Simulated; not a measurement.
# Band structure of WSe₂

Two layers of WSe₂, with a = 3.290 Å in the plane. These bands were calculated with the PBE functional and spin–orbit coupling (a plane-wave cutoff of 420 eV and 12 × 12 × 1 k-points). Dots are the computed points. Zero is the top of the valence band.

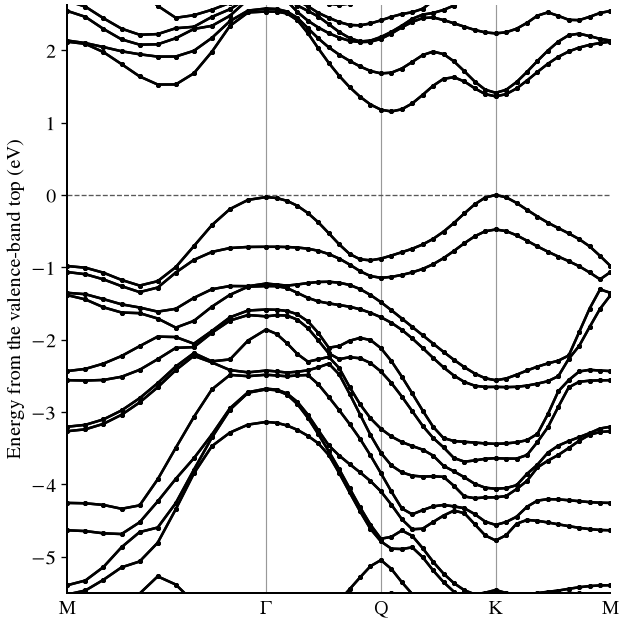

On the lines shown, the highest filled state is at K, the lowest empty one between Q and K (about 9 % of the way from Q). The gap between them is 1.15 eV and indirect; the smallest vertical gap is 1.36 eV, at K. Gaps from PBE tend to fall short of measured ones, often by a third or more.

Measured cost: 98 s on 4 threads of Arm Neoverse V2, shared host (SCF and bands, PBE+D3(BJ), spin-orbit, WSe2, 6 atoms, k-mesh 12×12×1, cutoff 420 eV).
